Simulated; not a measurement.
# Photoemission and inverse photoemission of YBrO monolayer

YBrO monolayer, a = 3.833 Å in the plane. A PBEsol calculation by the program (a plane-wave cutoff of 420 eV and 12 × 12 × 1 k-points). Each shell's density of states is weighted with its atomic cross section and broadened (Gaussian of 0.35 eV, Lorentzian of 0.1 eV growing by 0.03 eV per eV of depth). Atoms further below the surface count less. The inverse spectrum is the broadened density of empty states without matrix elements.

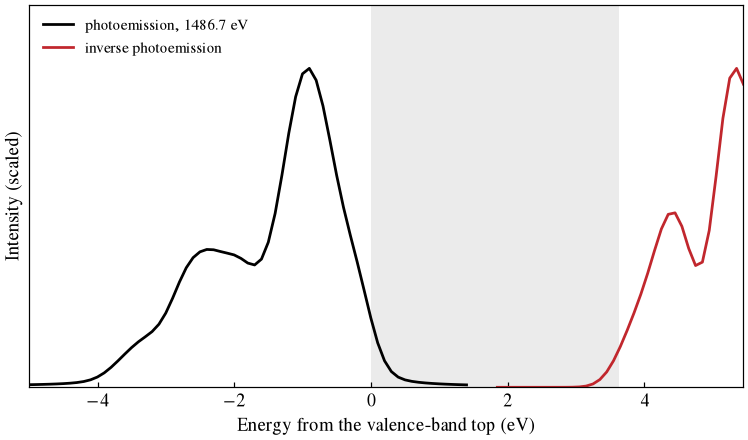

The levels leave a gap of 3.6 eV (shaded). Read at a tenth of each curve's maximum in the plot, the two spectra stand 3.4 eV apart: broadening carries the photoemission edge 0.2 eV into the gap. By the density of states the highest filled states are mainly Br 4p (69 %) with O 2p (24 %); the lowest empty ones are mainly Y 4d (72 %) with O 2p (12 %).

PBEsol as a rule gives too small a gap.

Measured cost: 5.1 s on 8 threads of Arm Neoverse V1, shared host (SCF, states at listed k-points, fields at the nuclei and DOS, PBEsol, YBrO, 6 atoms, k-mesh 12×12×1, cutoff 420 eV).
